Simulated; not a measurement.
# Single-point calculation of Ti

Ti (Fd-3m, 2 atoms in the cell), computed with DFT, r2SCAN, plane waves, PAW, no spin polarisation.

The structure was made by swapping elements on the sites of another compound; it need not be a known phase.

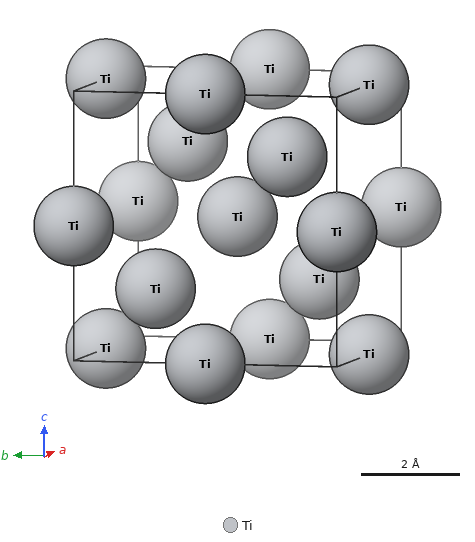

Fig. 1: The input geometry (spheres-only view of the cell 4 times as large as that of the calculation, set on its symmetry axes, seen at an oblique angle).

Input:
```yaml
crystal:
  lattice:
    - [0.0, 2.7802137692, 2.7802137692]
    - [2.7802137692, 0.0, 2.7802137692]
    - [2.7802137692, 2.7802137692, 0.0]
  atoms:
    - { symbol: Ti, position: [0.5, 0.5, 0.5] }
    - { symbol: Ti, position: [0.75, 0.75, 0.75] }
basis:
  ecutwfc: "450 eV"
kpoints:
  mp_grid: { grid: [10, 10, 10] }
hamiltonian:
  xc: r2scan
scf:
  occupations: { method: gaussian, width: 0.1 }
output:
  forces: true
  eigenvalues: true
  stress: true
```

Run on 1 thread of Intel Xeon (Sapphire Rapids), 64 GiB of memory available, shared host.

Command:
```bash
dft run input.yaml --threads 1 --pin off --max-ram 2560MiB --backend cpu --events-out ev --progress --plain --runs-dir out
```

Log:
```
Warning: basis.ecutwfc = 450 eV is below the records' recommended 500 eV, and the density's cutoff is lower with it unless basis.ecutrho_ratio is high enough to keep the records' density cutoff: compare with a run at a higher cutoff
Engine: dft, x86_64-unknown-linux-gnu
Pseudopotentials: kind: paw
Pseudopotential: Ti, paw, valence charge 12, recommended cutoff 500 eV (meta_gga), Ti.paw
Functional definition: r2SCAN
  parameter k0 = 0.174
  parameter k1 = 0.065
  parameter a1 = 4.9479
  exchange = r2scan_x(k0 = k0, k1 = k1, a1 = a1)
  correlation = r2scan_c
Crystal: 2 atoms, lattice volume = 42.980 Å³
Basis set: ecut = 450 eV, 941 PW (Γ), exchange–correlation on 120×120×120 points (64 copies of the dense FFT grid, shifted against one another)
Bands: 16, of which v1, the nominal top of the filled ones, is band 12 counted from 1 (11 counted from 0)
Symmetry: 48 space group operations
Space group: Fd-3m (ITA 227), of the structure as read, at distance tolerance 3.5e-5 Å
k-points: 47 of 1000
Non-local potential: Ti, projectors of the file, l = 0: 3, l = 1: 2, l = 2: 3, l = 3: 1
PAW form: soft (Blöchl's): semilocal exchange-correlation on the pseudo side does not see the compensation charge
PAW frozen core: Ti, regenerated for the run's functional (the file was generated under x = pbe(κ = 0.804, μ = 0.2195149727645171), c = pbe(β = 0.06672455060314922))
PAW one-centre angular grid: Ti, 590 points (default); XC on 160 Gauss nodes
Initial density: superposition of atomic densities (neutral atoms: chi_scale 0, normalization atom), corrected by the library's trained network
Initial wavefunctions: pseudopotential atomic-orbital guess
Functional: x = r2scan, c = r2scan; τ floored in thin density (d = 2e-4 eV/Å³)
SCF iter   1: F=—  HF=-5003.470320 eV  |F-HF|=—  |Δ(HF+E_count)|=         —  Δρ=1.79e-2  dr2=1.23e-1  dr2_τ=2.47e-2  ethr=1.77e-3  ⟨swp⟩=4.0  Hψ=3126  notcnv=0
preconditioner: auto → Kerker (q_TF=auto, 2.476 Å⁻¹)  [metal: Δε(μ)=0.005 eV  Ē_g=2.290 eV  σ=0.100 eV  W_gap=0.03  n_scr=14 (ndim 8)  ℏωp=16.0 eV  f_vac=0.000  D(μ)=6.53/eV (n_scr^D=112)]
SCF iter   2: F=—  HF=-5003.571225 eV  |F-HF|=—  |Δ(HF+E_count)|=   1.01e-1  Δρ=6.96e-3  dr2=1.14e-2  dr2_τ=1.55e-3  ethr=5.13e-4  ⟨swp⟩=2.7  Hψ=1719  notcnv=0
SCF iter   3: F=—  HF=-5003.581922 eV  |F-HF|=—  |Δ(HF+E_count)|=   1.07e-2  Δρ=4.57e-3  dr2=5.37e-3  dr2_τ=2.83e-4  ethr=4.74e-5  ⟨swp⟩=2.0  Hψ=894  notcnv=0
SCF iter   4: F=—  HF=-5003.587900 eV  |F-HF|=—  |Δ(HF+E_count)|=   5.98e-3  Δρ=5.50e-4  dr2=8.08e-5  dr2_τ=3.35e-6  ethr=2.24e-5  ⟨swp⟩=2.0  Hψ=1295  notcnv=0
SCF iter   5: F=—  HF=-5003.587978 eV  |F-HF|=—  |Δ(HF+E_count)|=   7.84e-5  Δρ=1.97e-4  dr2=3.12e-5  dr2_τ=6.11e-7  ethr=3.37e-7  ⟨swp⟩=3.0  Hψ=1409  notcnv=0
SCF iter   6: F=—  HF=-5003.587983 eV  |F-HF|=—  |Δ(HF+E_count)|=   5.00e-6  Δρ=8.78e-5  dr2=1.74e-6  dr2_τ=7.90e-8  ethr=1.30e-7  ⟨swp⟩=2.0  Hψ=956  notcnv=0
SCF iter   7: F=—  HF=-5003.587990 eV  |F-HF|=—  |Δ(HF+E_count)|=   7.00e-6  Δρ=2.96e-5  dr2=3.26e-7  dr2_τ=5.60e-9  ethr=7.25e-9  ⟨swp⟩=2.0  Hψ=1254  notcnv=0
SCF iter   8: F=-5003.587991 eV  HF=-5003.587991 eV  |F-HF|=3.14e-8  |Δ(HF+E_count)|=   8.48e-7  Δρ=6.13e-6  dr2=1.37e-8  dr2_τ=6.43e-10  ethr=4.17e-10  ⟨swp⟩=5.8  Hψ=3310  notcnv=0
SCF 1 converged in 8 iterations: F = -5003.587991 eV  dr2 = 1.37e-8
  greatest PAW one-centre occupation: 1.000 electrons in one spin orbital (limit 2), on the Ti atom at site 1 (counted from 0), in its partial waves of l = 1
SCF converged after 8 iterations
Free energy (F): -5003.587991 eV
Harris-Foulkes:  -5003.587991 eV  (|F-HF|=3.14e-8)
Internal energy: -5003.554142 eV  (E = F + TS)
E sigma→0 (E₀):  -5003.571067 eV
Entropy (-TS):   -0.033850 eV (-16.925 meV/atom)
Fermi energy:    10.081506 eV
--- Per-component energies (eV) ---
  E_band       = -414.443783
  E_kinetic    = 551.114976
  E_local      = -2159.246128  (includes V_loc(G=0)·N_el)
  E_nonlocal   = 24.937274
  E_hartree    = 891.459306
  E_xc         = -183.343059
  E_vxc        = -263.260616  (∫ρ·V_xc dr)
  E_paw        = -2119.169356  (= ΣΔE_a)
  E_vpaw       = -369.898306  (= ΣTr[D̂ρ^β])
  E_aug_tail   = 0.000224  (compensation charges beyond the density's cutoff)
  E_vtau       = 18.985761  (kinetic-family band-sum trace: ∫τ·v_τ [+ j·A + Jᵃ·Aᵃ] dr)
  E_ewald      = -2008.800465
  E_core_change = -0.506914  (= ΣΔE_core)
  E_smearing   = -0.033850  (= −TS)
  E_closure    = -0.000000  (closes the sum)
  Σ components = -5003.587991   (vs F -5003.587991, Δ=0.00e0)
--- Forces (eV/Å), atoms counted from 1 ---
  atom   1  Ti    -0.00000000     0.00000000     0.00000000
  atom   2  Ti     0.00000000    -0.00000000     0.00000000
  max |Σ_I F_I| component: 3.70e-17 eV/Å
--- Stress (GPa, compression-positive) ---
       -0.040029      -0.000000      -0.000000
        0.000000      -0.040029       0.000000
       -0.000000      -0.000000      -0.040029
  P = ⅓ Tr σ = -0.0400 GPa (-0.400 kbar)
--- Band table (eV; the first three rows and the last of 47) ---
  k-point 0: bands = ["-49.0951", "-48.4674", "-24.5348", "-24.5348", "-24.5348", "-23.6763", "-23.6763", "-23.6763", "4.7936", "9.2346", "9.2346", "9.9249", "9.9249", "9.9249", "11.9117", "11.9117"]
  k-point 1: bands = ["-49.0839", "-48.4791", "-24.5466", "-24.5466", "-24.5365", "-23.6767", "-23.6641", "-23.6641", "4.9739", "9.1484", "9.1484", "9.9326", "10.0779", "10.0779", "11.7013", "11.8882"]
  k-point 2: bands = ["-49.0522", "-48.5120", "-24.5761", "-24.5761", "-24.5418", "-23.6768", "-23.6336", "-23.6336", "5.4944", "9.0507", "9.0507", "9.9855", "10.2920", "10.2920", "11.1186", "11.9080"]
  k-point 46: bands = ["-48.7846", "-48.7846", "-24.7644", "-24.7644", "-24.1106", "-24.1106", "-23.4505", "-23.4505", "7.9718", "7.9718", "10.2030", "10.2030", "10.6931", "10.6931", "11.0910", "11.0910"]
```

Summary:

```tsv
quantity	value
outcome	converged
space group (tolerance 0.01 Å)	Fd-3m (227)
electrons treated	24
free energy	−5003.5880 eV
Fermi energy	10.082 eV
gap on the k-point mesh	none (metallic)
pressure	−0.04 GPa
largest force (length of the vector)	under 0.001 eV/Å
wall time	3.2 s
peak memory	0.49 GiB
```

Remarks:

Settings chosen away from the usual ones: basis.ecutwfc set to 450 eV (from 500). These settings are looser than, or depart from, a standard set-up, so the numbers are not reference values for this system. Warnings of the run: the cutoff is below the recommended one.
